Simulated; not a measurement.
# Geometry relaxation, with input and output: BN

System: BN (R3m, 2 atoms in the cell).
Method: DFT LDA, scalar-relativistic, plane waves, PAW, no spin polarisation.

The structure derives from a Materials Project entry.

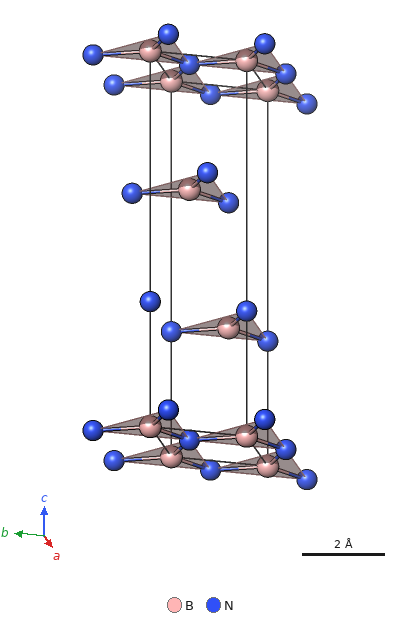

Fig. 1: The starting structure (polyhedral view of the cell 3 times as large as that of the calculation, set on its symmetry axes, seen at an oblique angle; polyhedra are completed across the faces of the cell).

### The input
```yaml
crystal:
  lattice:
    - [1.2442989932, 0.7183963586, 3.227009802]
    - [-1.2442989932, 0.7183963586, 3.227009802]
    - [0.0, -1.4367927173, 3.227009802]
  atoms:
    - { symbol: B, position: [0.9997366515, 0.9997366515, 0.9997366515] }
    - { symbol: "N", position: [0.3326963485, 0.3326963485, 0.3326963485] }
basis:
  ecutwfc: 420
kpoints:
  mp_grid: { grid: [12, 12, 12] }
hamiltonian:
  xc: lda
scf:
  occupations: { method: fixed }
output:
  forces: true
  stress: true
  eigenvalues: true
relax:
  adjacent_minimum: "off"
  f_tol: 0.001
  max_steps: 60
  cell: { stress_tol: 0.01 }
```

Machine: 1 thread of Arm Neoverse V1, 24 GiB of memory available, shared host.

Launched with:
```bash
dft run input.yaml --threads 1 --pin off --max-ram 2560MiB --backend cpu --events-out ev --progress --plain --runs-dir out
```

### What the program printed
```
basis.fft_grid_basis auto: the FFT boxes are laid along the combinations [[1, 0, -1], [0, 1, -1], [0, 0, 1]] of the cell's own vectors, 2.489, 2.489 and 3.532 Å long. The dense box has 18×18×24 points. Along the cell's own vectors, as sized, it would have 24×24×24, 1.78 times as many. Of the 6 symmetry operations that the crystal satisfies within crystal.symmetry.tolerance (time reversal apart; of a slab, those that keep its plane) the dense box along the cell's own vectors carries 6, and the one as laid loses 4 of those. basis.fft_grid_basis: typed keeps the cell's own vectors: state it where this run's energies or levels are differenced outside the engine with another run's, or held beside a run that keeps those vectors.
Engine: dft, aarch64-unknown-linux-gnu
Pseudopotentials: kind: paw
Pseudopotential: B, paw, valence charge 3, recommended cutoff 420 eV (normal), B.paw
Pseudopotential: N, paw, valence charge 5, recommended cutoff 420 eV (normal), N.paw
Functional definition: SPW92
  exchange = slater_x
  correlation = pw_c
Crystal: 2 atoms, lattice volume = 17.308 Å³
Basis set: ecut = 420 eV, 311 PW (Γ), FFT grids on a1−a3, a2−a3, a3
Bands: 8, of which v1, the nominal top of the filled ones, is band 4 counted from 1 (3 counted from 0)
Symmetry: 6 space group operations
Space group: R3m (ITA 160), of the structure as read, at distance tolerance 2.6e-5 Å
k-points: 189 of 1728 (time reversal used)
Non-local potential: B, projectors of the file, l = 0: 2, l = 1: 2, l = 2: 1
Non-local potential: N, projectors of the file, l = 0: 2, l = 1: 2, l = 2: 1
PAW form: soft (Blöchl's): semilocal exchange-correlation on the pseudo side does not see the compensation charge
PAW frozen core: B, regenerated for the run's functional, and the local potential with it (the file was generated under x = pbe(κ = 0.804, μ = 0.2195149727645171), c = pbe(β = 0.06672455060314922))
PAW frozen core: N, regenerated for the run's functional, and the local potential with it (the file was generated under x = pbe(κ = 0.804, μ = 0.2195149727645171), c = pbe(β = 0.06672455060314922))
PAW one-centre angular grid: B, 110 points (default); XC on 64 Gauss nodes
PAW one-centre angular grid: N, 110 points (default); XC on 64 Gauss nodes
Initial density: superposition of atomic densities (neutral atoms: chi_scale 0, normalization atom), corrected by the library's trained network
Initial wavefunctions: pseudopotential atomic-orbital guess
Functional: x = slater, c = lda
SCF iter   1: F=—  HF=-526.351307 eV  |F-HF|=—  |Δ(HF+E_count)|=         —  Δρ=8.93e-3  dr2=1.26e-2  ethr=1.77e-3  ⟨swp⟩=3.9  Hψ=8453  notcnv=0  defer=323
preconditioner: auto → none  [insulator: Δε(μ)=3.935 eV  Ē_g=18.591 eV  n_scr=2 (ndim 8)  ℏωp=25.2 eV  f_vac=0.000  ε∞_Penn≈2.8]
SCF iter   2: F=—  HF=-526.348513 eV  |F-HF|=—  |Δ(HF+E_count)|=   2.79e-3  Δρ=4.21e-3  dr2=1.39e-3  ethr=1.58e-4  ⟨swp⟩=2.3  Hψ=3549  notcnv=0  defer=371
SCF iter   3: F=—  HF=-526.348123 eV  |F-HF|=—  |Δ(HF+E_count)|=   3.90e-4  Δρ=1.59e-3  dr2=1.85e-4  ethr=1.74e-5  ⟨swp⟩=2.3  Hψ=2496  notcnv=0  defer=371
SCF iter   4: F=—  HF=-526.348084 eV  |F-HF|=—  |Δ(HF+E_count)|=   3.83e-5  Δρ=2.61e-4  dr2=5.64e-6  ethr=2.32e-6  ⟨swp⟩=1.0  Hψ=1512  notcnv=0  defer=195
SCF iter   5: F=—  HF=-526.348084 eV  |F-HF|=—  |Δ(HF+E_count)|=   3.97e-7  Δρ=2.86e-5  dr2=6.63e-8  ethr=7.05e-8  ⟨swp⟩=2.2  Hψ=2233  notcnv=0  defer=3
SCF iter   6: F=-526.348084 eV  HF=-526.348084 eV  |F-HF|=3.48e-9  |Δ(HF+E_count)|=   9.58e-9  Δρ=9.35e-6  dr2=5.79e-9  ethr=8.29e-10  ⟨swp⟩=3.9  Hψ=7956  notcnv=0
SCF 1 converged in 6 iterations: F = -526.348084 eV  dr2 = 5.79e-9
  greatest PAW one-centre occupation: 0.793 electrons in one spin orbital (limit 2), on the N atom at site 1 (counted from 0), in its partial waves of l = 0
relax step   1: F+E_penalty+E_count = -526.34808406 eV  Δ(F+E_penalty+E_count) = +0.000e0 eV  max|allowed force component| = 3.590e-4 eV/Å  Δτ_max = 0.0000 Å  P = -0.012 GPa  Ω = 17.308 Å³  (6 SCF iters, dr2 threshold 1.00e-7 eV, accepted)
Crystal: 2 atoms, lattice volume = 17.299 Å³
Initial density: handed on by an earlier stage of this run
Initial wavefunctions: those handed on with the density
iter 1 solved again at ethr=1.56e-8 eV; its pass at ethr=3.10e-3 eV (dr2=1.25e-6 eV) is discarded
SCF iter   1: F=—  HF=-526.348132 eV  |F-HF|=—  |Δ(HF+E_count)|=         —  Δρ=6.73e-5  dr2=1.05e-6  ethr=1.56e-8  ⟨swp⟩=2.0  Hψ=11037  notcnv=0
preconditioner: auto → none  [insulator: Δε(μ)=4.038 eV  Ē_g=18.649 eV  n_scr=2 (ndim 8)  ℏωp=25.3 eV  f_vac=0.000  ε∞_Penn≈2.8]
SCF iter   2: F=—  HF=-526.348132 eV  |F-HF|=—  |Δ(HF+E_count)|=   3.15e-7  Δρ=3.29e-5  dr2=1.26e-7  ethr=1.31e-8  ⟨swp⟩=2.4  Hψ=2178  notcnv=0
SCF iter   3: F=—  HF=-526.348132 eV  |F-HF|=—  |Δ(HF+E_count)|=   2.51e-8  Δρ=1.09e-5  dr2=1.79e-8  ethr=1.58e-9  ⟨swp⟩=2.3  Hψ=2164  notcnv=0
SCF iter   4: F=-526.348132 eV  HF=-526.348132 eV  |F-HF|=1.62e-10  |Δ(HF+E_count)|=  8.18e-10  Δρ=2.90e-6  dr2=5.58e-10  ethr=3.01e-11  ⟨swp⟩=4.8  Hψ=9153  notcnv=0
SCF 2 converged in 4 iterations: F = -526.348132 eV  dr2 = 5.58e-10
relax step   2: F+E_penalty+E_count = -526.34813165 eV  Δ(F+E_penalty+E_count) = -4.759e-5 eV  max|allowed force component| = 2.428e-4 eV/Å  Δτ_max = 0.0000 Å  P = -0.001 GPa  Ω = 17.299 Å³  energy of the carried Pulay correction = +4.650e-5 eV  (4 SCF iters, dr2 threshold 2.41e-9 eV, accepted)
Initial wavefunctions: pseudopotential atomic-orbital guess (no wavefunctions were taken with the density)
iter 1 solved again at ethr=5.55e-8 eV; its pass at ethr=3.10e-3 eV (dr2=4.44e-6 eV) is discarded
SCF iter   1: F=—  HF=-526.348082 eV  |F-HF|=—  |Δ(HF+E_count)|=         —  Δρ=6.06e-6  dr2=1.37e-9  ethr=5.55e-8  ⟨swp⟩=3.2  Hψ=13009  notcnv=0  defer=338
SCF iter   2: F=—  HF=-526.348083 eV  |F-HF|=—  |Δ(HF+E_count)|=   5.38e-7  Δρ=2.81e-6  dr2=3.27e-10  ethr=1.71e-11  ⟨swp⟩=2.3  Hψ=2239  notcnv=0  defer=309
SCF iter   3: F=—  HF=-526.348083 eV  |F-HF|=—  |Δ(HF+E_count)|=  2.56e-10  Δρ=1.13e-6  dr2=1.07e-10  ethr=4.09e-12  ⟨swp⟩=2.5  Hψ=2273  notcnv=0  defer=309
SCF iter   4: F=-526.348083 eV  HF=-526.348083 eV  |F-HF|=9.09e-13  |Δ(HF+E_count)|=  1.09e-11  Δρ=1.42e-7  dr2=6.17e-13  ethr=1.00e-12  ⟨swp⟩=5.8  Hψ=9134  notcnv=0
SCF 3 converged in 4 iterations: F = -526.348083 eV  dr2 = 6.17e-13
relax step   3: F+E_penalty+E_count = -526.34808278 eV  Δ(F+E_penalty+E_count) = +4.887e-5 eV  max|allowed force component| = 2.530e-4 eV/Å  Δτ_max = 0.0000 Å  P = -0.006 GPa  Ω = 17.299 Å³  stress off target by 1.78e-2 GPa  SCF on the basis re-selected at this cell (its energy is not comparable with the rows above)  (4 SCF iters)
basis re-selected at this cell: Δ(F+E_penalty+E_count) = +4.887e-5 eV, ΔP = -0.004 GPa vs the last step (what re-selecting the basis moved, of the pressure what is left beyond the Pulay correction that the steps carried, after the strain that the cell walked since its last selection, with what the two solves' SCF thresholds leave and, on support functions, any second-order correction that the steps lacked; it is no measure of the basis error at this ecutwfc). This SCF's stress stands 1.78e-2 GPa from its target on what of the cell is left free (relax.cell.stress_tol is 1.00e-2 GPa) and its largest allowed force component is 2.53e-4 eV/Å (relax.f_tol is 1.00e-3 eV/Å): not within both, so this SCF does not close the relaxation
Crystal: 2 atoms, lattice volume = 17.292 Å³
iter 1 solved again at ethr=9.58e-9 eV; its pass at ethr=3.10e-3 eV (dr2=7.67e-7 eV) is discarded
SCF iter   1: F=—  HF=-526.348121 eV  |F-HF|=—  |Δ(HF+E_count)|=         —  Δρ=5.28e-5  dr2=6.43e-7  ethr=9.58e-9  ⟨swp⟩=2.0  Hψ=11037  notcnv=0
preconditioner: auto → none  [insulator: Δε(μ)=4.037 eV  Ē_g=18.651 eV  n_scr=2 (ndim 8)  ℏωp=25.3 eV  f_vac=0.000  ε∞_Penn≈2.8]
SCF iter   2: F=—  HF=-526.348121 eV  |F-HF|=—  |Δ(HF+E_count)|=   1.82e-7  Δρ=2.69e-5  dr2=8.04e-8  ethr=8.04e-9  ⟨swp⟩=2.4  Hψ=2187  notcnv=0
SCF iter   3: F=—  HF=-526.348121 eV  |F-HF|=—  |Δ(HF+E_count)|=   1.48e-8  Δρ=9.06e-6  dr2=1.21e-8  ethr=1.01e-9  ⟨swp⟩=2.3  Hψ=2168  notcnv=0
SCF iter   4: F=-526.348121 eV  HF=-526.348121 eV  |F-HF|=7.39e-11  |Δ(HF+E_count)|=  5.67e-10  Δρ=2.20e-6  dr2=3.25e-10  ethr=9.88e-12  ⟨swp⟩=4.5  Hψ=8860  notcnv=0
SCF 4 converged in 4 iterations: F = -526.348121 eV  dr2 = 3.25e-10
relax step   4: F+E_penalty+E_count = -526.34812051 eV  Δ(F+E_penalty+E_count) = -3.772e-5 eV  max|allowed force component| = 4.290e-5 eV/Å  Δτ_max = 0.0000 Å  P = -0.001 GPa  Ω = 17.292 Å³  energy of the carried Pulay correction = +3.729e-5 eV  (4 SCF iters, dr2 threshold 7.90e-10 eV, accepted)
iter 1 solved again at ethr=5.54e-8 eV; its pass at ethr=3.10e-3 eV (dr2=4.43e-6 eV) is discarded
SCF iter   1: F=—  HF=-526.348077 eV  |F-HF|=—  |Δ(HF+E_count)|=         —  Δρ=5.12e-6  dr2=9.45e-10  ethr=5.54e-8  ⟨swp⟩=3.2  Hψ=13007  notcnv=0  defer=337
preconditioner: auto → none  [insulator: Δε(μ)=4.036 eV  Ē_g=18.650 eV  n_scr=2 (ndim 8)  ℏωp=25.3 eV  f_vac=0.000  ε∞_Penn≈2.8]
SCF iter   2: F=—  HF=-526.348077 eV  |F-HF|=—  |Δ(HF+E_count)|=   8.97e-9  Δρ=2.37e-6  dr2=2.30e-10  ethr=1.18e-11  ⟨swp⟩=2.3  Hψ=2264  notcnv=0  defer=309
SCF iter   3: F=—  HF=-526.348077 eV  |F-HF|=—  |Δ(HF+E_count)|=  1.61e-10  Δρ=9.78e-7  dr2=5.21e-11  ethr=2.88e-12  ⟨swp⟩=2.6  Hψ=2333  notcnv=0  defer=309
SCF iter   4: F=-526.348077 eV  HF=-526.348077 eV  |F-HF|=7.96e-13  |Δ(HF+E_count)|=  1.17e-11  Δρ=1.17e-7  dr2=3.52e-13  ethr=1.00e-12  ⟨swp⟩=5.5  Hψ=9022  notcnv=0
SCF 5 converged in 4 iterations: F = -526.348077 eV  dr2 = 3.52e-13
relax step   5: F+E_penalty+E_count = -526.34807712 eV  Δ(F+E_penalty+E_count) = +4.339e-5 eV  max|allowed force component| = 2.639e-5 eV/Å  Δτ_max = 0.0000 Å  P = -0.003 GPa  Ω = 17.292 Å³  stress off target by 6.89e-3 GPa  SCF on the basis re-selected at this cell (its energy is not comparable with the rows above)  (4 SCF iters)
```

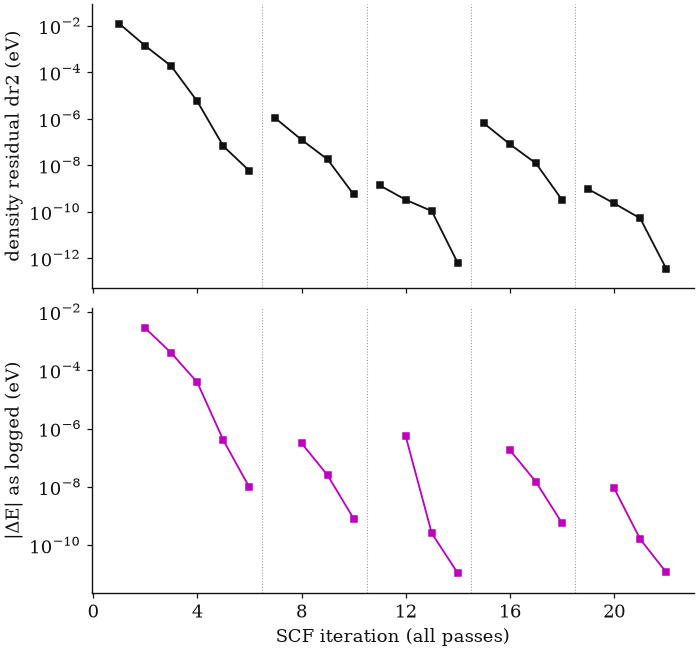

Fig. 2: Convergence of the self-consistent field: density residual dr2 and size of the energy change against the SCF iteration. The dotted lines part the SCF passes of the relaxation: geometry steps, rejected trials and re-solves on a re-selected basis. The 5 passes take 4 to 6 iterations each, 22 in all.

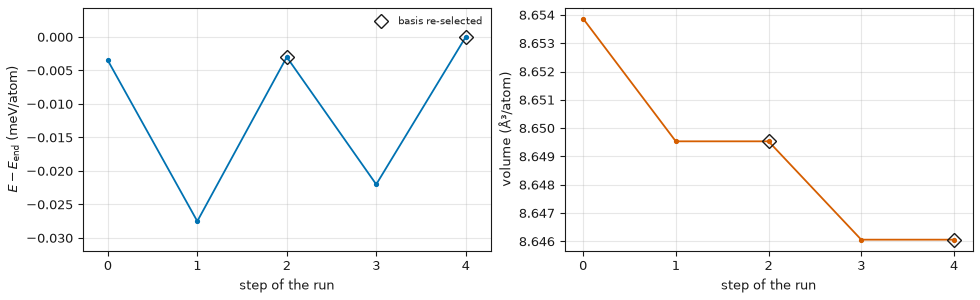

Fig. 3: Progress of the relaxation, step by step (the first geometry is step 0 here and step 1 in the log). No atom moves by more than 0.005 Å relative to the cell. Over 2 geometry steps the energy falls by next to nothing (0.0 meV per atom). Largest force component: 0.00036 eV/Å at the start, under 0.0001 eV/Å at the end. Pressure: −0.01 GPa at the start and 0.00 GPa at the end. 1 further SCF at an unchanged geometry re-selected the plane-wave basis for the new cell. The energy change given includes the shifts at the re-selections in mid-walk, which come without any move. A last SCF at the same geometry on a re-selected plane-wave basis shifts the energy by +0.0 meV per atom.

```
basis re-selected at this cell: Δ(F+E_penalty+E_count) = +4.339e-5 eV, ΔP = -0.002 GPa vs the last step (what re-selecting the basis moved, of the pressure what is left beyond the Pulay correction that the steps carried, after the strain that the cell walked since its last selection, with what the two solves' SCF thresholds leave and, on support functions, any second-order correction that the steps lacked; it is no measure of the basis error at this ecutwfc). This SCF's stress stands 6.89e-3 GPa from its target on what of the cell is left free (relax.cell.stress_tol is 1.00e-2 GPa) and its largest allowed force component is 2.64e-5 eV/Å (relax.f_tol is 1.00e-3 eV/Å): within both
SCF converged after 4 iterations
Free energy (F): -526.348077 eV
Harris-Foulkes:  -526.348077 eV  (|F-HF|=7.96e-13)
Internal energy: -526.348077 eV  (E = F + TS)
E sigma→0 (E₀):  -526.348077 eV
Fermi energy:    4.861469 eV
--- Per-component energies (eV) ---
  E_band       = -17.807841
  E_kinetic    = 183.791986
  E_local      = -334.497725  (includes V_loc(G=0)·N_el)
  E_nonlocal   = 60.057444
  E_hartree    = 105.576435
  E_xc         = -91.273048
  E_vxc        = -113.825085  (∫ρ·V_xc dr)
  E_paw        = -191.855309  (= ΣΔE_a)
  E_vpaw       = -24.487427  (= ΣTr[D̂ρ^β])
  E_aug_tail   = 0.000094  (compensation charges beyond the density's cutoff)
  E_ewald      = -258.273833
  E_core_change = 0.125878  (= ΣΔE_core)
  E_smearing   = -0.000000  (= −TS)
  E_closure    = -0.000000  (closes the sum)
  Σ components = -526.348077   (vs F -526.348077, Δ=0.00e0)
--- Forces (eV/Å), atoms counted from 1 ---
  atom   1  B      0.00000000    -0.00000000    -0.00002647
  atom   2  N      0.00000000    -0.00000000     0.00002632
  max |Σ_I F_I| component: 1.44e-7 eV/Å
--- Stress (GPa, compression-positive) ---
       -0.001104       0.000000      -0.000000
        0.000000      -0.001104       0.000000
       -0.000000       0.000000      -0.006890
  P = ⅓ Tr σ = -0.0030 GPa (-0.030 kbar)
--- Band table (eV; the first three rows and the last of 189) ---
  k-point 0: bands = ["-12.8529", "0.8372", "3.6011", "3.6011", "10.0269", "16.6090", "16.6090", "18.0868"]
  k-point 1: bands = ["-12.7120", "0.9800", "3.0366", "3.3380", "10.3126", "16.5381", "17.2061", "17.6082"]
  k-point 2: bands = ["-12.2965", "1.3829", "1.6409", "2.7006", "11.0633", "16.2194", "16.5366", "18.8284"]
  k-point 188: bands = ["-12.4671", "-1.6613", "3.5740", "3.5740", "15.2834", "16.5086", "16.5086", "17.7228"]
--- Relaxed structure (3 steps of the walk, 3 accepted, 2 SCFs on fresh bases) ---
  F+E_penalty+E_count = -526.34807712 eV   max|allowed force component| = 2.639e-5 eV/Å   (the final SCF, on the basis selected at the relaxed cell)
  cell:  # Å, volume = 17.2921 Å³
    - [1.2442985525315826, 0.7183961042397192, 3.22409922036701]
    - [-1.2442985525315826, 0.7183961042397192, 3.22409922036701]
    - [-7.4768812332641e-34, -1.4367922085293934, 3.2240992203558783]
  atoms:
    - { symbol: B, position: [0.9997405137082703, 0.9997405137082703, 0.9997405137082703] }
    - { symbol: N, position: [0.33269248629172943, 0.33269248629172943, 0.3326924862917294] }
```

### Trajectory as extended XYZ (Å, eV, eV/Å), 5 frames, from step=1 to step=5
```
2
Lattice="1.2443 0.7184 3.2270 -1.2443 0.7184 3.2270 0.0000 -1.4368 3.2270" Properties=species:S:1:pos:R:3:forces:R:3 step=1 energy=-526.34808 pressure_GPa=-0.01
B     0.0000    0.0000    9.6785    0.0000   0.0000   0.0004
N     0.0000    0.0000    3.2208    0.0000   0.0000  -0.0003
2
Lattice="1.2443 0.7184 3.2254 -1.2443 0.7184 3.2254 0.0000 -1.4368 3.2254" Properties=species:S:1:pos:R:3:forces:R:3 step=2 energy=-526.34813 pressure_GPa=-0.00
B     0.0000    0.0000    9.6737    0.0000   0.0000   0.0002
N     0.0000    0.0000    3.2192    0.0000   0.0000  -0.0002
2
Lattice="1.2443 0.7184 3.2254 -1.2443 0.7184 3.2254 0.0000 -1.4368 3.2254" Properties=species:S:1:pos:R:3:forces:R:3 step=3 energy=-526.34808 pressure_GPa=-0.01
B     0.0000    0.0000    9.6737    0.0000   0.0000   0.0003
N     0.0000    0.0000    3.2192    0.0000   0.0000  -0.0003
2
Lattice="1.2443 0.7184 3.2241 -1.2443 0.7184 3.2241 0.0000 -1.4368 3.2241" Properties=species:S:1:pos:R:3:forces:R:3 step=4 energy=-526.34812 pressure_GPa=-0.00
B     0.0000    0.0000    9.6698    0.0000   0.0000   0.0000
N     0.0000    0.0000    3.2179    0.0000   0.0000   0.0000
2
Lattice="1.2443 0.7184 3.2241 -1.2443 0.7184 3.2241 0.0000 -1.4368 3.2241" Properties=species:S:1:pos:R:3:forces:R:3 step=5 energy=-526.34808 pressure_GPa=-0.00
B     0.0000    0.0000    9.6698    0.0000   0.0000   0.0000
N     0.0000    0.0000    3.2179    0.0000   0.0000   0.0000
```

### Key numbers

- outcome: converged
- space group (tolerance 0.01 Å): R3m (160)
- electrons treated: 8
- free energy: −526.3481 eV
- Fermi energy: 4.861 eV
- gap on the k-point mesh: 4.04 eV
- pressure: 0.00 GPa
- final volume: 17.29 Å³
- largest force (length of the vector) at the end: under 0.001 eV/Å
- final cell: a = 3.530 Å, b = 3.530 Å, c = 3.530 Å, α = 41.28°, β = 41.28°, γ = 41.28°
- wall time: 19 s
- peak memory: 0.3 GiB
